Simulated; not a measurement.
# From HSE06 to G0W0: CeO2 (Fm-3m)

Wanted: the fundamental gap of CeO2 (Fm-3m) with a many-body correction, and what it costs.

Main program and level: unnamed code; HSE06, then G0W0 on it, plane waves, PAW.

**What was measured.**

- Gap 3.54 ± 0.63 eV: direct optical gap from Tauc plot; spectroscopic ellipsometry; film (polycrystalline ALD film, about 24 nm, on Si, about 22% Ce3+) on Si (“Structural, Chemical and Optical Properties of Cerium Dioxide Film Prepared by Atomic Layer Deposition on TiN and Si Substrates”, 2017, arxiv:1705.04071).

- Gap 3.25 ± 0.05 eV: O 2p to Ce 4f charge-transfer optical gap from Tauc plot; diffuse reflectance, Tauc plot; powder (“Strengths of covalent bonds in LnO2 determined from O K-edge XANES spectra using a Hubbard model”, 2023, pmc:10646950).

- Gap 3.05 ± 0.22 eV: indirect optical gap from Tauc plot; spectroscopic ellipsometry; film (polycrystalline ALD film, about 24 nm, on TiN, about 18% Ce3+) on TiN (“Structural, Chemical and Optical Properties of Cerium Dioxide Film Prepared by Atomic Layer Deposition on TiN and Si Substrates”, 2017, arxiv:1705.04071).

- Gap 3.27 eV: optical gap from UV-vis absorption, direct-gap analysis; UV-vis absorption; powder (synthesised powder, particles about 50-200 nm) (“Observation of Fast Low‐Temperature Oxygen Ion Conduction in CeO2/β"‐Al2O3 Heterostructure”, 2024, pmc:11425223).

- Gap 3.63 ± 0.18 eV: direct optical gap from Tauc plot; spectroscopic ellipsometry; film (polycrystalline ALD film, about 24 nm, on TiN, about 18% Ce3+) on TiN (“Structural, Chemical and Optical Properties of Cerium Dioxide Film Prepared by Atomic Layer Deposition on TiN and Si Substrates”, 2017, arxiv:1705.04071).

Most raw output is cut from this account.

In doubt: masses and optical values from hybrid runs of this build are listed as unsure (step 3), which bears on the screening that GW takes from such a start; the elements are of a kind flagged for part-filled d or f shells, though by formal charges that shell is empty here, so the flag may not apply.

## 1. The starting structure

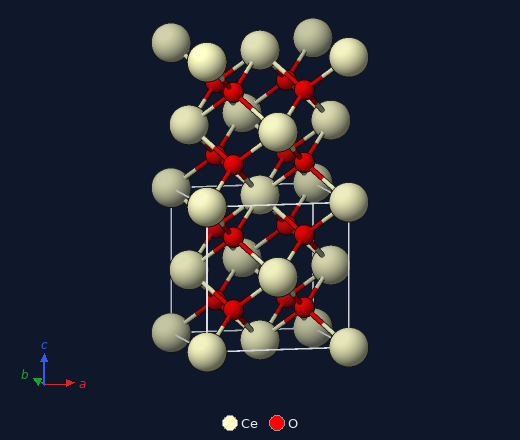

The starting structure, seen slightly off an axis (cerium light yellow, oxygen red). 1×1×2 cells are drawn. This picture shows the conventional cell, with its axes. Some periodic images of atoms are drawn too.

The cell and positions come from the Crystallography Open Database and are kept as given unless a step says otherwise. Spin-orbit coupling is left out unless a step names it.

## 2. The starting point: HSE06

The screened hybrid is the usual rung above semilocal functionals: a quarter of exact exchange, cut off beyond a few ångström.

This step: DFT, HSE06, plane waves, PAW; PAW set soft_1.

Contents of input.yaml:

```yaml
crystal:
  lattice:
    - [0.0, 2.70365, 2.70365]
    - [2.70365, 0.0, 2.70365]
    - [2.70365, 2.70365, 0.0]
  atoms:
    - { symbol: Ce, position: [0.0, 0.0, 0.0] }
    - { symbol: O, position: [0.25, 0.25, 0.25] }
    - { symbol: O, position: [0.75, 0.75, 0.75] }
kpoints:
  mp_grid: { grid: [6, 6, 6] }
  band_path:
    path:
      - [0.0, 0.0, 0.0]
      - [0.5, 0.0, 0.5]
      - [0.625, 0.25, 0.625]
      - [0.375, 0.375, 0.75]
      - [0.5, 0.5, 0.5]
      - [0.5, 0.25, 0.75]
      - [0.2625, 0.2625, 0.525]
    npoints: 1
hamiltonian:
  xc: hse06
  pseudopotentials: { kind: paw, paw: { folder: soft_1 } }
scf:
  occupations: { method: fixed }
  n_extra_bands: 5
output:
  eigenvalues: true
  write_density: true
  write_potential: true
  elf: true
  volumetric_format: npy
```

On the command line:

```console
$ dft run input.yaml --threads 3 --pin off --max-ram 92160MiB --backend cuda --events-out ev --progress --plain --runs-dir out --devices 1 --max-vram 13GiB
```

The job ended after 21 s (1 × NVIDIA H100 80GB HBM3 (shared by 6 runs) with 3 threads of AMD EPYC 7R13 (Zen 3), shared host; peak memory 1.2 GiB).

This step gave:

| Property | Result |
| --- | --- |
| gap | 3.586 eV |
| valence top at | k = (0.263, 0.263, 0.525) |
| conduction bottom at | L |
| least direct gap | 3.748 eV |
| exact-exchange fraction | 0.25 |

The gap is indirect, with the least direct gap 0.16 eV higher.

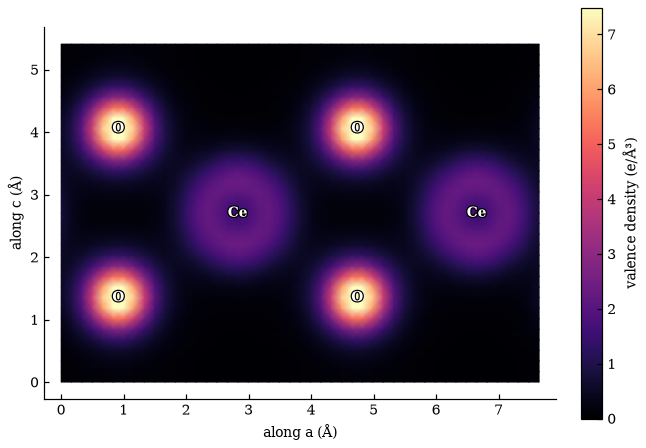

Valence density in the ac plane of a cell with a along [110], b along [-110] and c along [001] of the cube at fractional y = 0.000, with atoms of Ce and O within 0.2 Å of it. It is the smooth field of the valence electrons, not physical close to the nuclei. The map starts off the cell's origin, so that atoms lie inside it.

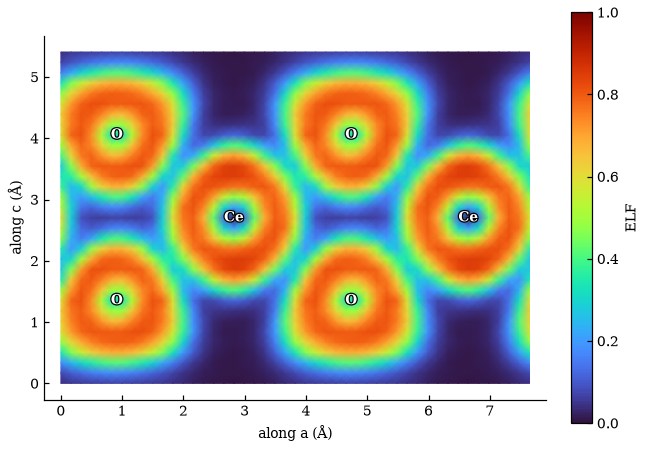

ELF in the ac plane of a cell with a along [110], b along [-110] and c along [001] of the cube at fractional y = 0.000, with atoms of Ce and O within 0.2 Å of it. It is the smooth field of the valence electrons, not physical close to the nuclei. The map starts off the cell's origin, so that atoms lie inside it.

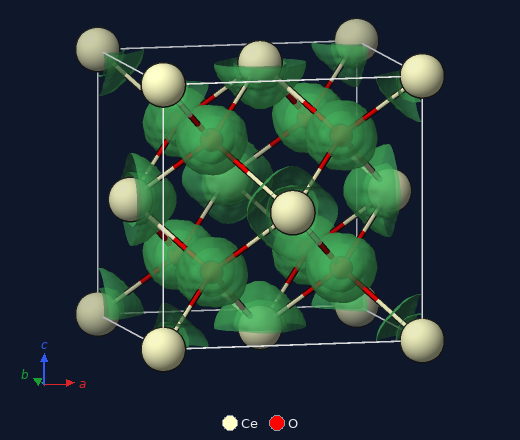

Surface of ELF = 0.78.

## 3. The quasiparticle correction

G0W0 replaces the xc potential by the self-energy, built once from these orbitals. Only a window of levels is corrected, while the sums run over the empty bands that the input names. This step takes PAW set soft_1 files.

This step: G0W0 on HSE06, plane waves, PAW; PAW set soft_1.

input.yaml, the sections that differ from step 2:

```yaml
kpoints:
  mp_grid: { grid: [6, 6, 6] }
scf:
  occupations: { method: fixed }
gw:
  n_empty_bands: 117
  ecut_chi: 120
  qp_bands: [v2, c2]
  qp_kpoints: band_edges
  screening: { model: contour_deformation }
# crystal, hamiltonian: as in step 2
# output: removed
```

Elapsed: 36 s, on 1 × NVIDIA H100 80GB HBM3 (shared by 6 runs) with 3 threads; peak memory 1.4 GiB; 47 s of CPU time.

This step gave:

| Property | Result |
| --- | --- |
| bands summed | 129 |
| RPA ε∞ on this mesh (eigenvalues) | 4.962, 4.962, 4.962 |
| plane waves in the screening matrix | 113 |
| q-points in the mesh | 216 |
| G0W0 gap on the mesh | 4.594 eV |
| k of the valence top | 0.1667, 0.3333, -0.5 |
| k of the conduction bottom | 0, 0, -0.5 |
| starting gap on the mesh | 3.724 eV |
| Z at the valence top | 0.7564 |
| Z at the conduction bottom | 0.6616 |
| least direct G0W0 gap on the computed points | 4.728 eV |

The gap on the mesh goes from 3.72 eV to 4.59 eV, a correction of +0.87 eV. Between the two edge states, bare exchange in place of the xc potential would open the gap by 14.38 eV, and correlation takes back 13.51 eV. The start differs from the 3.59 eV found before because this mesh misses an edge.

Limits: finite bands, cutoff and mesh; f levels unsure; no spin polarisation; f levels unsure; no spin-orbit coupling. v1 is the top filled band, c1 the lowest empty one. Levels before and after the correction, in eV, zero at the valence-band top of each column:

|  | conduction bottom | valence top |
| --- | --- | --- |
| HSE06 | 3.72 | 0.00 |
| G0W0 | 4.59 | 0.00 |

```csv
,level,occupation,energy (eV)
HSE06,(0 0 -0.5) v2-v1,2,-0.746
HSE06,(0 0 -0.5) c1,0,3.724
HSE06,(0 0 -0.5) c2,0,4.032
HSE06,(0.167 0.333 -0.5) v2,2,-0.798
HSE06,(0.167 0.333 -0.5) v1,2,0.000
HSE06,(0.167 0.333 -0.5) c1,0,3.911
HSE06,(0.167 0.333 -0.5) c2,0,4.082
G0W0,(0 0 -0.5) v2-v1,2,-0.741
G0W0,(0 0 -0.5) c1,0,4.594
G0W0,(0 0 -0.5) c2,0,4.891
G0W0,(0.167 0.333 -0.5) v2,2,-0.865
G0W0,(0.167 0.333 -0.5) v1,2,0.000
G0W0,(0.167 0.333 -0.5) c1,0,4.760
G0W0,(0.167 0.333 -0.5) c2,0,4.923
```

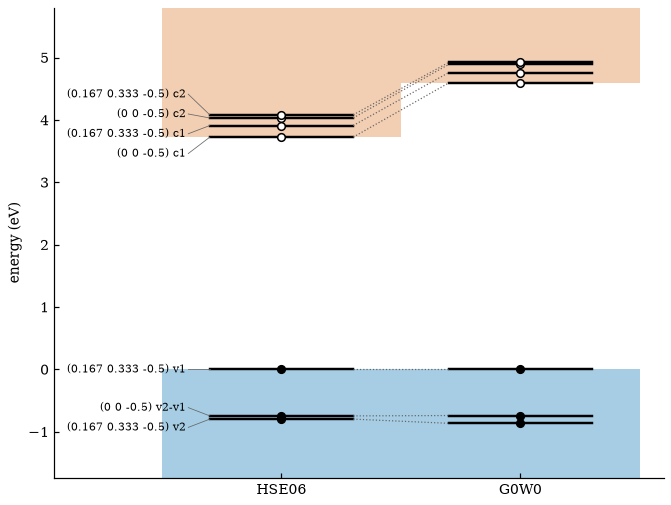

Levels before and after the correction. Shaded: valence and conduction bands. Filled marks are occupied levels, open marks empty ones.

Mean over the mesh in bins of 0.25 1/Å. Static inverse dielectric function, diagonal against length of q+G:

```
length of q+G (Å⁻¹)  static inverse dielectric function, diagonal
               0.34                                         0.221
               0.49                                         0.242
               0.77                                         0.294
               1.00                                         0.346
               1.21                                         0.399
               1.48                                         0.470
               1.75                                         0.535
               2.01                                         0.597
               2.26                                         0.649
               2.51                                         0.694
               2.77                                         0.736
               3.02                                         0.770
               3.27                                         0.799
               3.50                                         0.824
               3.75                                         0.847
               4.00                                         0.866
               4.25                                         0.884
               4.50                                         0.900
               4.75                                         0.914
               5.01                                         0.927
               5.25                                         0.939
               5.49                                         0.948
```

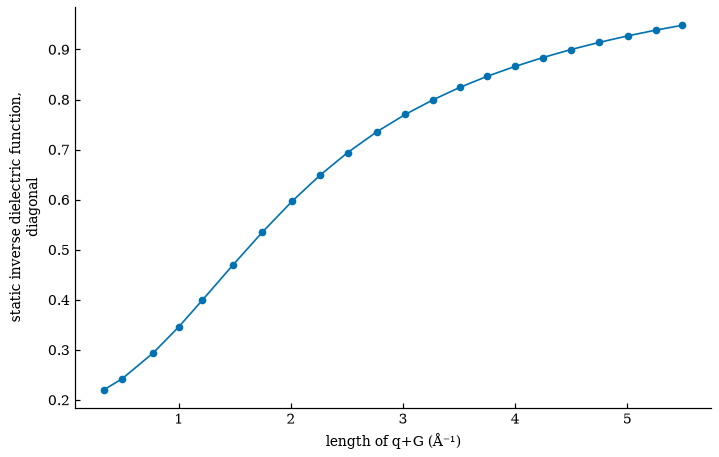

Static inverse dielectric function, diagonal against length of q+G.

The parts of the quasiparticle energy at the two band edges (eV; QP = start + Σx + Σc − Vxc):

```csv
run,edge,start,Σx,Σc,Vxc,Z,QP
G0W0,valence top,9.90,-26.22,3.89,-22.87,0.76,10.44
G0W0,conduction bottom,13.62,-22.32,-9.62,-33.34,0.66,15.03
```

For a hybrid start, Vxc holds its share of exact exchange.

## 4. What came out

| Property | Result |
| --- | --- |
| HSE06 gap | 3.59 eV, indirect |
| G0W0 gap on the mesh | 4.59 eV, from k = (0.167, 0.333, -0.500) to k = (0.000, 0.000, -0.500) |
| GW settings | 6×6×6 mesh, 117 empty bands, screening to 120 eV, PAW set soft_1 files |
| known limits | not at the basis limit; f levels unsure; no spin polarisation; f levels unsure; no spin-orbit coupling |

The starting gap on the GW mesh lies 0.14 eV above that of the first step, which used other files or more points, so the gap over the zone is lower by roughly that much. The correction moves the gap on the mesh from 3.72 eV to 4.59 eV (+0.87 eV): the valence edge shifts by +0.54 eV and the conduction edge by +1.41 eV on the run's own scale. Z is 0.76 and 0.66 at the edges. Bands and cutoff are finite, so the gap is not at the basis limit. The miss can reach some tenths of an eV and take either sign; the mesh is an error of its own. Against experiment, by G0W0@HSE06: the gap of 4.59 eV lies +1.34 eV from the measured 3.25 ± 0.05 eV (optical, 2023); the gap of 4.59 eV lies +1.54 eV from the measured 3.05 ± 0.22 eV (indirect, on TiN, 2017). An exciton line or allowed optical edge lies below the quasiparticle gap by the binding energy; a forbidden edge can push the onset above it. The calculation has static nuclei and no excitons; a measured gap holds zero-point and thermal motion, which mostly lowers it. A miss this large is more than these effects usually give: tightly bound excitons can cover part of it, absorption edges can read low, one-shot GW can overshoot, and the runs shown don't tell these apart. Empty 4f levels lie among the conduction bands. Their place in the start is unsure; it enters the screening, and the edge itself where they lie low. The runs have no spin polarisation. For a closed low-spin shell that is the natural state; where a d or f shell is open it is a constraint, and the gap is then not the crystal's own. The compound holds f electrons or empty f levels, where one-shot G0W0 is unsure. The many-body steps are scalar-relativistic: spin-orbit coupling is not in them.

[Paths, hosts, dates, memory and timing lines, banners, echoed tables and standing remarks are left out of the program output.]

[Logs are printed without paths, hosts, clocks, repeated set-up lines and the standing remarks that a program may print on its own settings, such as how far it seeks lower states.]

[Runs of the session that timed out or met a known fault of the program may be left out.]

[Cells called generated may have been cut or substituted from an entry of the Crystallography Open Database or the Materials Project.]

[Hosts, paths, dates, database ids (printed as entryN), source tags and the programs' standing remarks are cut or masked in the printed files.]
